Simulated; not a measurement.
**NaNiO2: which magnetic order is lowest**

Does NaNiO2 prefer parallel or opposed moments?

Method: PBEsol with U = 6 eV on Ni d; plane-wave spin-polarised DFT, collinear, default PAW files, self-consistent single point.

**1. The starting structure**

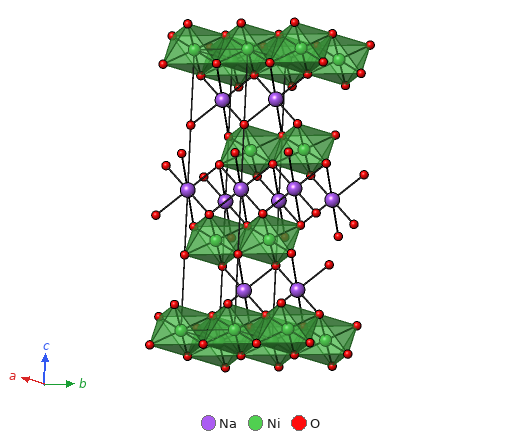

Start, viewed from a free direction; sodium purple, nickel green, oxygen red. 1×2×1 cells are drawn. This picture shows the conventional cell, with its axes. Some periodic images of atoms are drawn too.

**2. Start 1: ferro +**

A self-consistent run from these starting moments shows which magnetic state they lead to.

All moments start parallel, the simplest order.

File input.yaml:

```yaml
crystal:
  lattice:
    - [1.4725919176, 0.85020134, 5.1728483878]
    - [-1.4725919176, 0.85020134, 5.1728483878]
    - [0.0, -1.70040268, 5.1728483878]
  atoms:
    - { symbol: Na, position: [0.5, 0.5, 0.5] }
    - { symbol: Ni, position: [0.0, 0.0, 0.0], spin: 2.0 }
    - { symbol: O, position: [0.26896567, 0.26896567, 0.26896567] }
    - { symbol: O, position: [0.73103433, 0.73103433, 0.73103433] }
magnetization:
  spin_polarized: true
kpoints:
  mp_grid: { grid: [10, 10, 10] }
hamiltonian:
  xc: pbesol
  hubbard:
    sites: [{ species: Ni, l: d, u_eff: 6.0 }]
    projectors: ortho-atomic
scf:
  occupations: { method: fermi_dirac, width: 0.05 }
checkpoint:
  write: ground.run
  compress: false
  write_wavefunctions: false
  write_every: 100000
```

Command:

```console
$ dft run input.yaml --threads 4 --pin off --max-ram 8192MiB --backend cpu --events-out ev --progress --plain --runs-dir out
```

Numbers of over 12 decimals in the logs are rounded to 6 here.

Output:

```text
basis.fft_grid_basis auto: the FFT boxes are laid along the combinations [[1, 0, -1], [0, 1, -1], [0, 0, 1]] of the cell's own vectors, 2.945, 2.945 and 5.445 Å long. The dense box has 20×20×40 points. Along the cell's own vectors, as sized, it would have 40×40×40, 4.00 times as many. Of the 12 symmetry operations that the crystal satisfies within crystal.symmetry.tolerance (time reversal apart; of a slab, those that [...]
Engine: dft, aarch64-unknown-linux-gnu
Pseudopotentials: kind: paw
Pseudopotential: Na, paw, valence charge 9, recommended cutoff 420 eV (normal), Na.paw
Pseudopotential: Ni, paw, valence charge 18, recommended cutoff 420 eV (normal), Ni.paw
Pseudopotential: O, paw, valence charge 6, recommended cutoff 420 eV (normal), O.paw
Functional definition: PBEsol
  exchange = pbesol_x
  correlation = pbesol_c
Crystal: 4 atoms, lattice volume = 38.858 Å³
Basis set: ecut = 420 eV, 755 PW (Γ), FFT grids on a1−a3, a2−a3, a3
Bands: 25, of which v1, the nominal top of the filled ones, is band 20 counted from 1 (19 counted from 0)
Symmetry: 12 space group operations
Space group: R-3m (ITA 166), of the structure as read, at distance tolerance 3.4e-5 Å
Magnetic group: BNS 166.97 (UNI 1327), of the structure as read, at distance tolerance 3.4e-5 Å
k-points: 116 of 1000
Non-local potential: Na, projectors of the file, l = 0: 3, l = 1: 2, l = 2: 1
Non-local potential: Ni, projectors of the file, l = 0: 3, l = 1: 2, l = 2: 3, l = 3: 1
Non-local potential: O, projectors of the file, l = 0: 2, l = 1: 2, l = 2: 1
PAW form: soft (Blöchl's): semilocal exchange-correlation on the pseudo side does not see the compensation charge
PAW frozen core: Na, regenerated for the run's functional, and the local potential with it (the file was generated under x = pbe(κ = 0.804, μ = 0.219515), c = pbe(β = 0.066725))
PAW frozen core: Ni, regenerated for the run's functional, and the local potential with it (the file was generated under x = pbe(κ = 0.804, μ = 0.219515), c = pbe(β = 0.066725))
PAW frozen core: O, regenerated for the run's functional, and the local potential with it (the file was generated under x = pbe(κ = 0.804, μ = 0.219515), c = pbe(β = 0.066725))
PAW one-centre angular grid: Na, 110 points (default); XC on 64 Gauss nodes
PAW one-centre angular grid: Ni, 590 points (default); XC on 64 Gauss nodes
PAW one-centre angular grid: O, 110 points (default); XC on 64 Gauss nodes
Initial density: superposition of atomic densities (chi_scale 0.1, normalization cell, long waves kept (reshape's long-wave potential 0.11 eV rms))
Starting moments: Σ|m| = 2 μB on 1 of 4 sites
Initial wavefunctions: pseudopotential atomic-orbital guess
Functional: x = pbesol(κ = 0.804, μ = 0.123457), c = pbesol(β = 0.046)
SCF iter   1: F=—  HF=-8401.759117 eV  |F-HF|=—  |Δ(HF+E_count)|=         —  Δρ=2.50e-1 (↑7.50e-2 ↓2.50e-1)  dr2=2.78e1  dr2_m=3.59e0  M=0.946 μB ∫|m|=0.959 μB  β_m=0.30  ethr=3.10e-3  ⟨swp⟩=5.3  Hψ=22379  notcnv=0
preconditioner: auto → Kerker (q_TF=auto, 2.730 Å⁻¹)  [metal: Δε(μ)=0.006 eV  Ē_g=18.017 eV  σ=0.050 eV  W_gap=0.03  n_scr=16 (ndim 8)  ℏωp=32.1 eV  f_vac=0.000  D(μ)=2.07/eV (n_scr^D=22)]
spin=Collinear: Kerker preconditioning applied to the charge; magnetization (m = ρ↑ − ρ↓) channel mixes plain (no charge-response kernel on spin).
SCF iter   2: F=—  HF=-8398.742140 eV  |F-HF|=—  |Δ(HF+E_count)|=    3.02e0  Δρ=5.62e-2 (↑5.62e-2 ↓5.06e-2)  dr2=1.33e0  dr2_m=3.29e-1  M=1.120 μB ∫|m|=1.221 μB  β_m=0.30  ethr=3.10e-3  ⟨swp⟩=3.3  Hψ=14782  notcnv=0  defer=16
SCF iter   3: F=—  HF=-8399.052967 eV  |F-HF|=—  |Δ(HF+E_count)|=   3.11e-1  Δρ=4.30e-2 (↑3.12e-2 ↓4.30e-2)  dr2=6.37e-1  dr2_m=2.32e-1  M=1.000 μB ∫|m|=1.185 μB  β_m=0.30  ethr=3.10e-3  ⟨swp⟩=2.5  Hψ=10636  notcnv=0  defer=159
SCF iter   4: F=—  HF=-8399.291174 eV  |F-HF|=—  |Δ(HF+E_count)|=   2.38e-1  Δρ=1.94e-2 (↑1.58e-2 ↓1.94e-2)  dr2=1.23e-1  dr2_m=8.86e-2  M=1.000 μB ∫|m|=1.250 μB  β_m=1.00  ethr=1.63e-3  ⟨swp⟩=2.7  Hψ=12704  notcnv=0  defer=162
SCF iter   5: F=—  HF=-8399.483018 eV  |F-HF|=—  |Δ(HF+E_count)|=   1.92e-1  Δρ=1.97e-2 (↑1.04e-2 ↓1.97e-2)  dr2=3.69e-1  dr2_m=9.56e-3  M=1.000 μB ∫|m|=1.342 μB  β_m=1.00  ethr=3.17e-4  ⟨swp⟩=2.7  Hψ=11684  notcnv=0  defer=165
SCF iter   6: F=—  HF=-8399.565100 eV  |F-HF|=—  |Δ(HF+E_count)|=   8.21e-2  Δρ=5.32e-3 (↑5.32e-3 ↓5.17e-3)  dr2=5.38e-2  dr2_m=1.76e-3  M=1.000 μB ∫|m|=1.381 μB  β_m=1.00  ethr=3.17e-4  ⟨swp⟩=2.7  Hψ=9968  notcnv=0  defer=166
SCF iter   7: F=—  HF=-8399.621249 eV  |F-HF|=—  |Δ(HF+E_count)|=   5.61e-2  Δρ=1.01e-2 (↑1.01e-2 ↓8.84e-3)  dr2=8.67e-2  dr2_m=1.80e-4  M=1.000 μB ∫|m|=1.390 μB  β_m=0.30  ethr=1.38e-4  ⟨swp⟩=2.5  Hψ=10277  notcnv=0  defer=161
Mixer restart at iter 7: flushing history
spin-set hold released at iteration 7 (site moments contracting): the magnetisation degrees of freedom join the quasi-Newton model from the next iteration; the mixer history was flushed
SCF iter   8: F=—  HF=-8399.649043 eV  |F-HF|=—  |Δ(HF+E_count)|=   2.78e-2  Δρ=3.47e-3 (↑3.47e-3 ↓3.20e-3)  dr2=3.66e-3  dr2_m=2.48e-3  M=1.000 μB ∫|m|=1.430 μB  β_m=0.43  ethr=1.38e-4  ⟨swp⟩=2.1  Hψ=8871  notcnv=0  defer=160
SCF iter   9: F=—  HF=-8399.680311 eV  |F-HF|=—  |Δ(HF+E_count)|=   3.13e-2  Δρ=4.26e-3 (↑4.26e-3 ↓3.62e-3)  dr2=2.92e-3  dr2_m=4.72e-3  M=1.000 μB ∫|m|=1.469 μB  β_m=0.49  ethr=9.38e-6  ⟨swp⟩=2.0  Hψ=10532  notcnv=0  defer=160
SCF iter  10: F=—  HF=-8399.705205 eV  |F-HF|=—  |Δ(HF+E_count)|=   2.49e-2  Δρ=5.64e-3 (↑1.51e-3 ↓5.64e-3)  dr2=8.87e-3  dr2_m=4.38e-3  M=1.000 μB ∫|m|=1.538 μB  β_m=0.86  ethr=7.50e-6  ⟨swp⟩=2.0  Hψ=7891  notcnv=0  defer=160
SCF iter  11: F=—  HF=-8399.711892 eV  |F-HF|=—  |Δ(HF+E_count)|=   6.69e-3  Δρ=1.42e-3 (↑1.42e-3 ↓8.47e-4)  dr2=1.08e-3  dr2_m=7.40e-5  M=1.000 μB ∫|m|=1.621 μB  β_m=0.90  ethr=7.50e-6  ⟨swp⟩=2.0  Hψ=11740  notcnv=0  defer=160
SCF iter  12: F=—  HF=-8399.711779 eV  |F-HF|=—  |Δ(HF+E_count)|=   1.13e-4  Δρ=8.39e-4 (↑4.57e-4 ↓8.39e-4)  dr2=5.95e-4  dr2_m=1.76e-5  M=1.000 μB ∫|m|=1.628 μB  β_m=0.95  ethr=2.77e-6  ⟨swp⟩=2.0  Hψ=9224  notcnv=0  defer=160
SCF iter  13: F=—  HF=-8399.711690 eV  |F-HF|=—  |Δ(HF+E_count)|=   8.96e-5  Δρ=1.71e-4 (↑1.71e-4 ↓1.15e-4)  dr2=6.12e-5  dr2_m=2.34e-6  M=1.000 μB ∫|m|=1.625 μB  β_m=0.98  ethr=1.53e-6  ⟨swp⟩=2.1  Hψ=6858  notcnv=0  defer=160
SCF iter  14: F=—  HF=-8399.711697 eV  |F-HF|=—  |Δ(HF+E_count)|=   7.66e-6  Δρ=3.17e-4 (↑2.36e-4 ↓3.17e-4)  dr2=1.12e-4  dr2_m=7.78e-7  M=1.000 μB ∫|m|=1.623 μB  β_m=0.99  ethr=1.57e-7  ⟨swp⟩=2.0  Hψ=7792  notcnv=0  defer=160
SCF iter  15: F=—  HF=-8399.711678 eV  |F-HF|=—  |Δ(HF+E_count)|=   1.97e-5  Δρ=1.59e-5 (↑1.34e-5 ↓1.59e-5)  dr2=3.25e-7  dr2_m=2.48e-8  M=1.000 μB ∫|m|=1.623 μB  β_m=0.99  ethr=1.57e-7  ⟨swp⟩=2.0  Hψ=7505  notcnv=0  defer=160
SCF iter  16: F=-8399.711678 eV  HF=-8399.711678 eV  |F-HF|=6.41e-9  |Δ(HF+E_count)|=   7.91e-9  Δρ=4.18e-6 (↑3.28e-6 ↓4.18e-6)  dr2=1.42e-8  dr2_m=1.68e-9  M=1.000 μB ∫|m|=1.623 μB  ethr=2.56e-10  ⟨swp⟩=3.0  Hψ=13656  notcnv=0
SCF 1 converged in 16 iterations: F = -8399.711678 eV  dr2 = 1.42e-8
  greatest PAW one-centre occupation: 1.001 electrons in one spin orbital (limit 2), on the Ni atom at site 1 (counted from 0), in its partial waves of l = 1
SCF converged after 16 iterations
Magnetization: 1.0000 μB (20.0000 up, 19.0000 down)
Absolute magnetization: 1.6248 μB (∫|ρ↑−ρ↓|, with the PAW one-centre terms)
Spin contamination: 0.2596 ħ² per cell (⟨S²⟩ above its minimum at these occupations)
Per-site moments (μB) at R_I (Å): [(0.00484421, 0.959595), (1.236885, 0.813489), (-0.136680, 0.813489), (-0.136680, 0.813489)]
Free energy (F): -8399.711678 eV
Harris-Foulkes:  -8399.711678 eV  (|F-HF|=6.41e-9)
Internal energy: -8399.693946 eV  (E = F + TS)
E sigma→0 (E₀):  -8399.702812 eV
Entropy (-TS):   -0.017732 eV (-4.433 meV/atom)
Fermi energy:    9.329340 eV
--- Per-component energies (eV) ---
  E_band       = -593.233482
  E_kinetic    = 747.232596
  E_local      = -6218.129750  (includes V_loc(G=0)·N_el)
  E_nonlocal   = 849.234841
  E_hartree    = 2509.476908
  E_xc         = -267.984774
  E_vxc        = -345.254907  (∫ρ·V_xc dr)
  E_hubbard    = 1.841669  (on-site DFT+U / exact-exchange correction)
  E_vhub       = -21.232119  (the Hubbard potential's part of the band-sum identity)
  E_paw        = -2148.346526  (= ΣΔE_a)
  E_vpaw       = -624.045299  (= ΣTr[D̂ρ^β])
  E_aug_tail   = 0.005464  (compensation charges beyond the density's cutoff)
  E_ewald      = -3873.346932
  E_core_change = 0.322558  (= ΣΔE_core)
  E_smearing   = -0.017732  (= −TS)
  E_closure    = -0.000000  (closes the sum)
  Σ components = -8399.711678   (vs F -8399.711678, Δ=0.00e0)
Occupation matrices written to <dir>
```

Run time: 8.4 s. Hardware: 4 threads of Arm Neoverse N1, shared host; peak memory 0.48 GiB; 31 s of CPU time.

Site moment by atom:

| atom | site moment (μB) |
| --- | --- |
| Na1 | 0.00 |
| Ni2 | 1.24 |
| O3 | -0.14 |
| O4 | -0.14 |

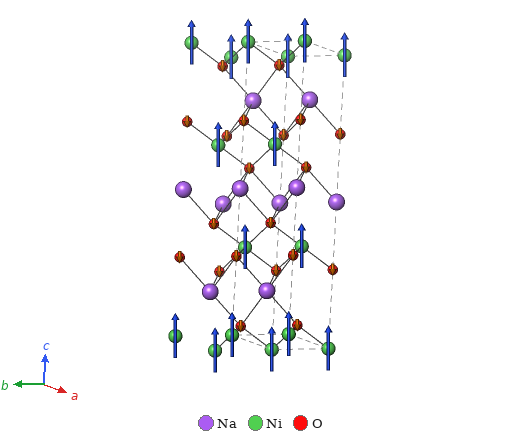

Site moment as arrows, the longest 1.24 μB. Up and down stand for the sign. Arrows give size and sign along the axis of quantisation, drawn up and down the page. Each arrow also spans its atom, so small moments look longer than they are. The two directions have two colours. Bonds to atoms that aren't drawn are left out. 1×2×1 conventional cells are drawn. Some periodic images of atoms are drawn too.

The run ends ferromagnetic, with moments up to 1.24 μB.

**3. Start 2: antiferro q=(0,1/2,1/2) +−**

Wavevectors q are in fractions of the reciprocal vectors of the first cell as typed.

Now an order with opposed moments, at the same cutoff and smearing.

To compare like with like, the orbital state of the lowest run so far is carried over.

The cell is doubled to 8 atoms to hold this order.

File input.yaml:

```yaml
crystal:
  lattice:
    - [1.4725919176, 0.85020134, 5.1728483878]
    - [-2.9451838352, 1.70040268, 10.3456967756]
    - [-1.4725919176, -0.85020134, 10.3456967756]
  atoms:
    - { symbol: Na, position: [0.5, 0.0, 0.5] }
    - { symbol: Na, position: [0.5, 0.5, 0.5] }
    - { symbol: Ni, position: [0.0, 0.0, 0.0], spin: 2.0 }
    - { symbol: Ni, position: [0.0, 0.5, 0.0], spin: -2.0 }
    - { symbol: O, position: [0.26896567, 0.0, 0.26896567] }
    - { symbol: O, position: [0.26896567, 0.5, 0.26896567] }
    - { symbol: O, position: [0.73103433, 0.0, 0.73103433] }
    - { symbol: O, position: [0.73103433, 0.5, 0.73103433] }
magnetization:
  spin_polarized: true
kpoints:
  mp_grid: { grid: [10, 5, 10] }
hamiltonian:
  xc: pbesol
  hubbard:
    occupation_matrices:
      a1_more:
        matrix:
          - [0.9955, 0.0, 0.0, 0.0, 0.0]
          - [0.0, 0.9279, 0.0, 0.0, 0.0476]
          - [0.0, 0.0, 0.9279, 0.0476, 0.0]
          - [0.0, 0.0, 0.0476, 0.9601, 0.0]
          - [0.0, 0.0476, 0.0, 0.0, 0.9601]
      a1_less:
        matrix:
          - [0.9954, 0.0, 0.0, 0.0, 0.0]
          - [0.0, 0.5544, 0.0, 0.0, 0.353]
          - [0.0, 0.0, 0.5544, 0.353, 0.0]
          - [0.0, 0.0, 0.353, 0.7147, 0.0]
          - [0.0, 0.353, 0.0, 0.0, 0.7147]
    sites:
      - { site: 2, l: d, u_eff: 6.0, starting_ns: [{ spin: up, occupation_matrix: a1_more }, { spin: down, occupation_matrix: a1_less }] }
      - { site: 3, l: d, u_eff: 6.0, starting_ns: [{ spin: up, occupation_matrix: a1_less }, { spin: down, occupation_matrix: a1_more }] }
    projectors: ortho-atomic
scf:
  occupations: { method: fermi_dirac, width: 0.05 }
  lower_state_search: "off"
checkpoint:
  write: ground.run
  compress: false
  write_wavefunctions: false
  write_every: 100000
```

Output:

```text
[...]
Crystal: 8 atoms, lattice volume = 77.717 Å³
Basis set: ecut = 420 eV, 1519 PW (Γ), FFT grids on a1, a2−a3, −2a1+a3
Bands: 50, of which v1, the nominal top of the filled ones, is band 39 counted from 1 (38 counted from 0)
Symmetry: 4 space group operations
[...]
k-points: 156 of 500
[...]
Starting moments: Σ|m| = 4 μB on 2 of 8 sites
Starting magnetic order: antiferromagnet; a translation exchanges its spin sublattices: spin-degenerate at every k-point
[...]
SCF iter   1: F=—  HF=-16804.366546 eV  |F-HF|=—  |Δ(HF+E_count)|=         —  Δρ=1.44e-1 (↑1.44e-1 ↓1.44e-1)  dr2=3.43e1  dr2_m=3.70e0  M=0.000 μB ∫|m|=2.023 μB  β_m=0.30  ethr=3.10e-3  ⟨swp⟩=5.9  Hψ=26873  notcnv=0  defer=10
[...]
SCF iter  18: F=-16799.333998 eV  HF=-16799.333998 eV  |F-HF|=6.57e-8  |Δ(HF+E_count)|=   1.37e-7  Δρ=6.77e-6 (↑6.77e-6 ↓6.77e-6)  dr2=7.46e-8  dr2_m=4.33e-9  M=0.000 μB ∫|m|=3.022 μB  ethr=7.96e-11  ⟨swp⟩=1.0  Hψ=21432  notcnv=0
SCF 1 converged in 18 iterations: F = -16799.333998 eV  dr2 = 7.46e-8
[...]
SCF converged after 18 iterations
Magnetization: 0.0000 μB (39.0000 up, 39.0000 down)
Absolute magnetization: 3.0378 μB (∫|ρ↑−ρ↓|, with the PAW one-centre terms)
[...]
Per-site moments (μB) at R_I (Å): [(0.00341049, 0.959595), (-0.00341049, 0.959595), (1.241389, 0.813489), (-1.241389, 0.813489), (0.012383, 0.813489), (-0.012383, 0.813489), (0.012383, 0.813489), (-0.012383, 0.813489)]
Free energy (F): -16799.333998 eV
[...]
Internal energy: -16799.295306 eV  (E = F + TS)
E sigma→0 (E₀):  -16799.314652 eV
Entropy (-TS):   -0.038691 eV (-4.836 meV/atom)
Fermi energy:    9.366702 eV
[...]
--- Specified on-site occupations, and those of the state reported ---
  electrons in the specified blocks: 16.6102 specified, 16.6136 found
  site 2 (l=d) ↑: largest change of an orbital's occupation 0.0216; electrons 4.7715 specified, 4.7731 found; spectral distance 0.0272
  site 3 (l=d) ↓: largest change of an orbital's occupation 0.0216; electrons 4.7715 specified, 4.7731 found; spectral distance 0.0272
[...]
Occupation matrices written to <dir>
```

Wall time 28 s (4 threads); peak memory 1.1 GiB; 1.8 min of CPU time.

Site moment by atom:

| atom | site moment (μB) |
| --- | --- |
| Na1 | 0.00 |
| Na2 | 0.00 |
| Ni3 | 1.24 |
| Ni4 | -1.24 |
| O5 | 0.01 |
| O6 | -0.01 |
| O7 | 0.01 |
| O8 | -0.01 |

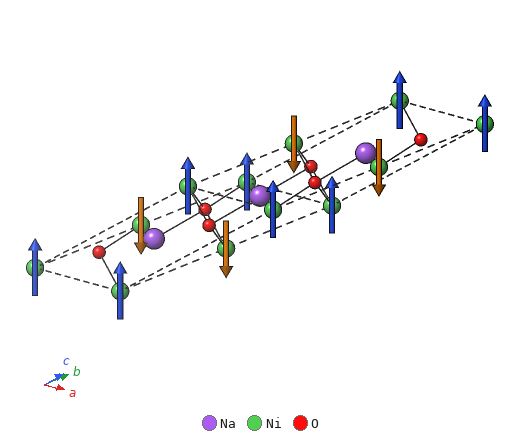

Site moment as arrows, the longest 1.24 μB. Up and down stand for the sign. Arrows give size and sign along the axis of quantisation, drawn up and down the page. The two directions have two colours. Bonds to atoms that aren't drawn are left out. Some periodic images of atoms are drawn too.

The run ends antiferromagnetic, with moments up to 1.24 μB, 11.2 meV an atom above the first run in free energy.

**4. Run 3 (antiferro q=(1/2,1/2,1/2) +−)**

The density is converged from the given moments; the state reached depends on that start.

The shells start from the occupation matrices of the lowest run so far, in the hope that the orders share one orbital state.

The cell is doubled to 8 atoms to hold this order.

This run holds the same structure in another cell (a 5.445 → 10.890 Å, b 10.890 → 10.485 Å, α 15.7 → 16.1°, β 27.5 → 15.7°, γ 31.4 → 15.7°).

input.yaml, the sections that differ from step 3:

```yaml
crystal:
  lattice:
    - [2.9451838352, 1.70040268, 10.3456967756]
    - [0.0, 1.70040268, 10.3456967756]
    - [1.4725919176, -0.85020134, 10.3456967756]
  atoms:
    - { symbol: Na, position: [0.75, 0.5, 0.5] }
    - { symbol: Na, position: [0.25, 0.5, 0.5] }
    - { symbol: Ni, position: [0.0, 0.0, 0.0], spin: 2.0 }
    - { symbol: Ni, position: [0.5, 0.0, 0.0], spin: -2.0 }
    - { symbol: O, position: [0.865517165, 0.26896567, 0.26896567] }
    - { symbol: O, position: [0.365517165, 0.26896567, 0.26896567] }
    - { symbol: O, position: [0.634482835, 0.73103433, 0.73103433] }
    - { symbol: O, position: [0.134482835, 0.73103433, 0.73103433] }
kpoints:
  mp_grid: { grid: [5, 10, 10] }
# magnetization, hamiltonian, scf, checkpoint: as in step 3
```

Output:

```text
[...]
Crystal: 8 atoms, lattice volume = 77.717 Å³
Basis set: ecut = 420 eV, 1493 PW (Γ), FFT grids on a1−a3, a2−a3, a3
Bands: 50, of which v1, the nominal top of the filled ones, is band 39 counted from 1 (38 counted from 0)
Symmetry: 12 space group operations
[...]
k-points: 58 of 500
[...]
Starting moments: Σ|m| = 4 μB on 2 of 8 sites
[...]
Free energy (F): -16799.404869 eV
[...]
Internal energy: -16799.362747 eV  (E = F + TS)
E sigma→0 (E₀):  -16799.383808 eV
Entropy (-TS):   -0.042122 eV (-5.265 meV/atom)
Fermi energy:    9.302709 eV
[...]
--- Specified on-site occupations, and those of the state reported ---
  electrons in the specified blocks: 16.6102 specified, 16.6113 found
[...]
Occupation matrices written to <dir>
[key lines of the parts left out:]
SCF converged after 18 iterations
Magnetization: 0.0000 μB (39.0000 up, 39.0000 down)
```

The job ended after 11 s (4 threads; peak memory 0.64 GiB).

(Continued in part 2 of 2.)

[Logs and program files are shortened in this print: banners, set-up blocks, solver, clock and traceback lines can be left out without a mark of their own.]

[Logs are printed without paths, hosts, clocks, repeated set-up lines and the standing remarks that a program may print on its own settings, such as how far it seeks lower states.]

[Hosts, paths, dates, database ids (printed as entryN), source tags and the programs' standing remarks are cut or masked in the printed files.]

[Where a cell is said to come from a database of computed structures, the database is the Materials Project.]
